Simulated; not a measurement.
**C₂H₆AlN: single points with varied inputs**

Aim: run C₂H₆AlN under a spread of inputs, and see what each costs and gives.

Method: the settings change from run to run; program: unnamed code, Gaussian basis.

## 1. The geometry

The structure was relaxed beforehand with PBE0-D4 in a triple-zeta def2 set.

SMILES `C[CH]1[NH][AlH]1`, 10 atoms, charge 0, spin multiplicity 1.

Atoms are counted from 1 here; the program's logs count them from 0.

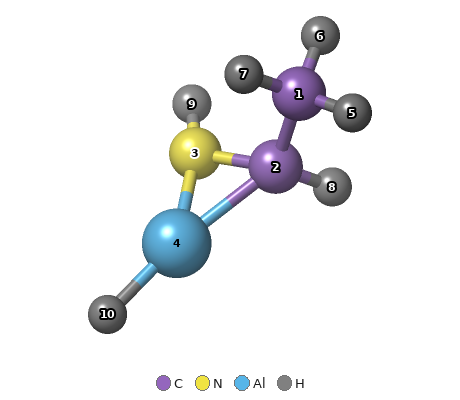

The geometry (carbon purple, nitrogen yellow, aluminium blue, hydrogen grey); atoms are numbered from 1 in the order of the file.

## 2. HSE06/def2-SVP

This run has multiplicity 3, restricted open-shell orbitals, atoms shaken by 0.15 Å, D4 dispersion.

File in.yaml:

```yaml
crystal:
  periodic: [false, false, false]
  atoms:
    - {symbol: C, position_ang: [-1.286671, 0.524685, -0.296545]}
    - {symbol: C, position_ang: [-0.266175, -0.327280, 0.041533]}
    - {symbol: N, position_ang: [0.701402, -0.344867, 1.269313]}
    - {symbol: Al, position_ang: [1.954887, -0.065543, -0.343042]}
    - {symbol: H, position_ang: [-1.365333, 0.493831, -1.266142]}
    - {symbol: H, position_ang: [-1.665586, 0.475037, 0.630491]}
    - {symbol: H, position_ang: [-0.689728, 1.499534, 0.055548]}
    - {symbol: H, position_ang: [-0.471786, -1.222312, -0.293349]}
    - {symbol: H, position_ang: [0.314116, -0.847561, 1.901569]}
    - {symbol: H, position_ang: [3.212420, 0.668050, -0.952149]}
basis:
  gaussian: {orbitals: def2-SVP}
magnetization: {spin_polarized: false, initial_magnetization: 2}
hamiltonian: {xc: {name: HSE06}, dispersion: d4}
output: {forces: true}
```

The run is started by

```console
$ dft run in.yaml --threads 2 --pin off --events-out ev --progress --plain --max-ram 4352MiB
```

Standard output, cut to the lines that bear on the results:

```text
Functional definition: HSE06
  name "HSE06"
  cite "Heyd, Scuseria & Ernzerhof, J. Chem. Phys. 118, 8207 (2003) doi:10.1063/1.1564060"
  cite "Krukau, Vydrov, Izmaylov & Scuseria, J. Chem. Phys. 125, 224106 (2006) doi:10.1063/1.2404663"
  cite "Heyd & Scuseria, J. Chem. Phys. 120, 7274 (2004) doi:10.1063/1.1668634"
  cite "Ernzerhof & Perdew, J. Chem. Phys. 109, 3313 (1998) doi:10.1063/1.476928"
  cite "Perdew, Burke & Ernzerhof, Phys. Rev. Lett. 77, 3865 (1996) doi:10.1103/PhysRevLett.77.3865"
  parent pbe
[...]
  # The whole range is PBE's own exchange, as in plane waves. The composition of these papers is wPBEh.
[...]
898 factors; integrals over basis functions are off by at most 1.2e-3 eV
88 factors; integrals over basis functions are off by at most 4.6e-7 eV
[...]
mean field -10238.49027453 eV, -376.2575776910 hartree, gradient 2.1e-5 eV, S^2 2.000000; 4 other end points of the search recorded, 0 dependent functions left out
[...]
reference -10238.49031610 eV, -376.2575792189 hartree; 20, 18 occupied and 70, 72 virtual orbitals, 898 factors
Total energy: -10238.62699363 eV, -376.2626020251 hartree
Atom 0 at    -1.286671     0.524685    -0.296545 Å, force     4.835443     6.445972     3.870138 eV/Å
Atom 1 at    -0.266175    -0.327280     0.041533 Å, force     6.429728    -0.202145     4.972765 eV/Å
Atom 2 at     0.701402    -0.344867     1.269313 Å, force     1.421742     7.176146   -10.663381 eV/Å
Atom 3 at     1.954887    -0.065543    -0.343042 Å, force    -0.763844    -2.694097     1.678151 eV/Å
Atom 4 at    -1.365333     0.493831    -1.266142 Å, force    -2.634326     0.007688    -5.723116 eV/Å
Atom 5 at    -1.665586     0.475037     0.630491 Å, force    -4.587276    -0.206353     3.061225 eV/Å
Atom 6 at    -0.689728     1.499534     0.055548 Å, force    -1.489058    -0.387081    -1.308469 eV/Å
Atom 7 at    -0.471786    -1.222312    -0.293349 Å, force    -0.705924    -5.999251    -1.860363 eV/Å
Atom 8 at     0.314116    -0.847561     1.901569 Å, force    -2.567731    -5.418581     5.746498 eV/Å
Atom 9 at     3.212420     0.668050    -0.952149 Å, force     0.061246     1.277701     0.226551 eV/Å
Dipole moment:    -0.540548     0.184693     0.007252 e Å
```

Run time: 3.7 s. Hardware: 2 threads of INTEL XEON PLATINUM 8581C at 2.30GHz, shared host; peak memory 0.28 GiB.

Largest force 12.932 eV/Å, dipole 2.74 D.

## 3. SPW92/cc-pVTZ

Set apart from the defaults: multiplicity 3, atoms shaken by 0.08 Å, a point charge of 0.50 e beside it.

File in.yaml:

```yaml
crystal:
  periodic: [false, false, false]
  atoms:
    - {symbol: C, position_ang: [-1.231277, 0.708799, -0.194173]}
    - {symbol: C, position_ang: [-0.273310, -0.471595, -0.241540]}
    - {symbol: N, position_ang: [0.833675, -0.467908, 0.955826]}
    - {symbol: Al, position_ang: [1.865159, -0.197433, -0.345227]}
    - {symbol: H, position_ang: [-1.721111, 0.594344, -1.258839]}
    - {symbol: H, position_ang: [-1.848712, 0.304498, 0.557467]}
    - {symbol: H, position_ang: [-0.832462, 1.549906, 0.106931]}
    - {symbol: H, position_ang: [-0.437307, -1.492658, -0.611925]}
    - {symbol: H, position_ang: [0.287948, -0.809989, 1.911215]}
    - {symbol: H, position_ang: [3.129007, 0.213790, -0.921654]}
basis:
  gaussian: {orbitals: cc-pVTZ, point_charges: [{charge: 0.50, position_ang: [6.077, 0.835, -0.511]}]}
magnetization: {spin_polarized: true, initial_magnetization: 2}
hamiltonian: {xc: {name: SPW92}}
```

Launched as before.

Standard output:

```text
Functional definition: SPW92
  name "SPW92"
  cite "Dirac, Proc. Camb. Phil. Soc. 26, 376 (1930) doi:10.1017/S0305004100016108"
  cite "Slater, Phys. Rev. 81, 385 (1951) doi:10.1103/PhysRev.81.385"
  cite "Perdew & Wang, Phys. Rev. B 45, 13244 (1992) doi:10.1103/PhysRevB.45.13244"
  exchange = slater_x
  correlation = pw_c
1136 factors; their error is unknown
mean field evaluation 1: about -10172.3797 eV, gradient 6.6e1 eV
mean field evaluation 2: about -10039.4700 eV, gradient 1.4e2 eV
mean field evaluation 4: about -10187.9439 eV, gradient 3.1e1 eV
mean field evaluation 8: about -10193.0159 eV, gradient 2.2e0 eV
mean field evaluation 16: about -10193.0433 eV, gradient 7.4e-3 eV
mean field evaluation 32: about -10192.4026 eV, gradient 6.1e0 eV
mean field -10193.04325148 eV, -374.5874303991 hartree, gradient 4.4e-6 eV, S^2 2.003346; 6 other end points of the search recorded, 0 dependent functions left out
reference -10193.04329295 eV, -374.5874319231 hartree; 20, 18 occupied and 188, 190 virtual orbitals, 1136 factors
Total energy: -10193.04329295 eV, -374.5874319231 hartree
```

Wall time 3.7 s (2 threads of INTEL XEON PLATINUM 8581C at 2.30GHz, shared host); peak memory 0.4 GiB.

⟨S²⟩ 2.003.

## 4. B3LYP/aug-cc-pVDZ

This run has multiplicity 3, atoms shaken by 0.03 Å, finite nuclei.

File in.yaml:

```yaml
crystal:
  periodic: [false, false, false]
  atoms:
    - {symbol: C, position_ang: [-1.206191, 0.586588, -0.240641]}
    - {symbol: C, position_ang: [-0.066109, -0.487733, -0.252184]}
    - {symbol: N, position_ang: [0.804941, -0.531918, 0.937130]}
    - {symbol: Al, position_ang: [1.843352, -0.156158, -0.377226]}
    - {symbol: H, position_ang: [-1.666290, 0.598958, -1.151145]}
    - {symbol: H, position_ang: [-1.910192, 0.328081, 0.525605]}
    - {symbol: H, position_ang: [-0.786881, 1.535976, -0.027230]}
    - {symbol: H, position_ang: [-0.545176, -1.442836, -0.531161]}
    - {symbol: H, position_ang: [0.433759, -0.753728, 1.844399]}
    - {symbol: H, position_ang: [3.293808, 0.199092, -0.841337]}
basis:
  gaussian: {orbitals: aug-cc-pVDZ, nuclear_model: gaussian}
magnetization: {spin_polarized: true, initial_magnetization: 2}
hamiltonian: {xc: {name: B3LYP}}
```

Launched as before.

Standard output, cut to the lines that bear on the results:

```text
Functional definition: B3LYP
  name "B3LYP"
  cite "Stephens, Devlin, Chabalowski & Frisch, J. Phys. Chem. 98, 11623 (1994) doi:10.1021/j100096a001"
  cite "Becke, Phys. Rev. A 38, 3098 (1988) doi:10.1103/PhysRevA.38.3098"
  cite "Lee, Yang & Parr, Phys. Rev. B 37, 785 (1988) doi:10.1103/PhysRevB.37.785"
  cite "Vosko, Wilk & Nusair, Can. J. Phys. 58, 1200 (1980) doi:10.1139/p80-159"
[...]
1421 factors; their error is unknown
[...]
mean field -10254.30078742 eV, -376.8386033231 hartree, gradient 3.8e-6 eV, S^2 2.008857; 12 other end points of the search recorded, 0 dependent functions left out
reference -10254.30116831 eV, -376.8386173204 hartree; 20, 18 occupied and 130, 132 virtual orbitals, 1421 factors
Total energy: -10254.30116831 eV, -376.8386173204 hartree
```

Wall time 21 s (2 threads of INTEL XEON PLATINUM 8581C at 2.30GHz, shared host); peak memory 0.63 GiB.

⟨S²⟩ 2.009.

## 5. B3LYP5/6-31G*

Set apart from the defaults: the search for lower states set to full.

File in.yaml:

```yaml
crystal:
  periodic: [false, false, false]
  atoms:
    - {symbol: C, position_ang: [-1.182113, 0.572429, -0.218616]}
    - {symbol: C, position_ang: [-0.097482, -0.475234, -0.241884]}
    - {symbol: N, position_ang: [0.799760, -0.532460, 0.963358]}
    - {symbol: Al, position_ang: [1.800061, -0.153732, -0.386216]}
    - {symbol: H, position_ang: [-1.687852, 0.632151, -1.186982]}
    - {symbol: H, position_ang: [-1.947467, 0.337603, 0.534275]}
    - {symbol: H, position_ang: [-0.788215, 1.564951, 0.017939]}
    - {symbol: H, position_ang: [-0.504570, -1.452395, -0.522781]}
    - {symbol: H, position_ang: [0.421983, -0.738499, 1.873469]}
    - {symbol: H, position_ang: [3.269097, 0.193985, -0.829660]}
basis:
  gaussian: {orbitals: "6-31G*"}
hamiltonian: {xc: {name: B3LYP5}}
scf: {lower_state_search: full}
```

Same command.

Standard output, cut to the lines that bear on the results:

```text
Functional definition: B3LYP5
  name "B3LYP5"
  cite "Stephens, Devlin, Chabalowski & Frisch, J. Phys. Chem. 98, 11623 (1994) doi:10.1021/j100096a001"
  cite "Becke, Phys. Rev. A 38, 3098 (1988) doi:10.1103/PhysRevA.38.3098"
  cite "Lee, Yang & Parr, Phys. Rev. B 37, 785 (1988) doi:10.1103/PhysRevB.37.785"
  cite "Vosko, Wilk & Nusair, Can. J. Phys. 58, 1200 (1980) doi:10.1139/p80-159"
[...]
784 factors; integrals over basis functions are off by at most 6.9e-4 eV
[...]
mean field -10253.65549916 eV, -376.8148894166 hartree, gradient 2.5e-5 eV, S^2 0.000000; 0 other end points of the search recorded, 0 dependent functions left out
reference -10253.65573911 eV, -376.8148982348 hartree; 19, 19 occupied and 57, 57 virtual orbitals, 784 factors
Total energy: -10253.65573911 eV, -376.8148982348 hartree
```

It took 0.85 s on 2 threads of INTEL XEON PLATINUM 8581C at 2.30GHz, shared host.

## 6. wB97M-V/aug-cc-pVDZ

Set apart from the defaults: atoms shaken by 0.15 Å, relativity set to scalar, the search for lower states set to full.

File in.yaml:

```yaml
crystal:
  periodic: [false, false, false]
  atoms:
    - {symbol: C, position_ang: [-1.095209, 0.272192, 0.003059]}
    - {symbol: C, position_ang: [-0.205934, -0.530794, -0.388431]}
    - {symbol: N, position_ang: [1.036264, -0.666336, 1.048445]}
    - {symbol: Al, position_ang: [1.945544, -0.503206, -0.396044]}
    - {symbol: H, position_ang: [-1.733494, 0.737005, -1.002897]}
    - {symbol: H, position_ang: [-2.072925, 0.390208, 0.233470]}
    - {symbol: H, position_ang: [-0.788671, 1.558625, 0.168385]}
    - {symbol: H, position_ang: [-0.581423, -1.404932, -0.456351]}
    - {symbol: H, position_ang: [0.540074, -0.570607, 2.059591]}
    - {symbol: H, position_ang: [3.228660, 0.147248, -0.843632]}
basis:
  gaussian: {orbitals: aug-cc-pVDZ}
hamiltonian: {xc: {name: wB97M-V}, pseudopotentials: {relativity: scalar}}
scf: {lower_state_search: full}
```

Launched as before.

Standard output, cut to the lines that bear on the results:

```text
Functional definition: wB97M-V
  name "wB97M-V"
  cite "Mardirossian & Head-Gordon, J. Chem. Phys. 144, 214110 (2016) doi:10.1063/1.4952647"
  cite "Becke, J. Chem. Phys. 107, 8554 (1997) doi:10.1063/1.475007"
  cite "Vydrov & Van Voorhis, J. Chem. Phys. 133, 244103 (2010) doi:10.1063/1.3521275"
  # Of w^i u^j: cxij and so on, Table III.
[...]
  gx(w, u) = 1 - cx + cx01*u + cx10*w
  gss(w, u) = css00 + css04*u^4 + css10*w + css20*w^2 + css43*w^4*u^3
  gos(w, u) = cos00 + cos10*w + (cos20 + cos21*u)*w^2 + (cos60 + cos61*u)*w^6
[...]
      + integral(e_c_pw_mod_opposite_spin*gos(b97_w_opposite, b97_u_opposite)) + vv10(b, c)
1413 factors; their error is unknown
668 factors; integrals over basis functions are off by at most 4.1e-6 eV
[...]
mean field -10261.99062178 eV, -377.1211995235 hartree, gradient 4.4e-5 eV, S^2 0.000000; 0 other end points of the search recorded, 0 dependent functions left out
reference -10261.99072697 eV, -377.1212033891 hartree; 19, 19 occupied and 131, 131 virtual orbitals, 1413 factors
Total energy: -10261.99072697 eV, -377.1212033891 hartree
Relativity: scalar
```

Run time: 6.5 s. Hardware: 2 threads of INTEL XEON PLATINUM 8581C at 2.30GHz, shared host; peak memory 0.43 GiB.

(Part 1 of 2 ends here.)

Hardware used for the timed runs behind this: 2 threads of Intel Xeon Platinum 8581C. The machines were shared, and the program was a development build.
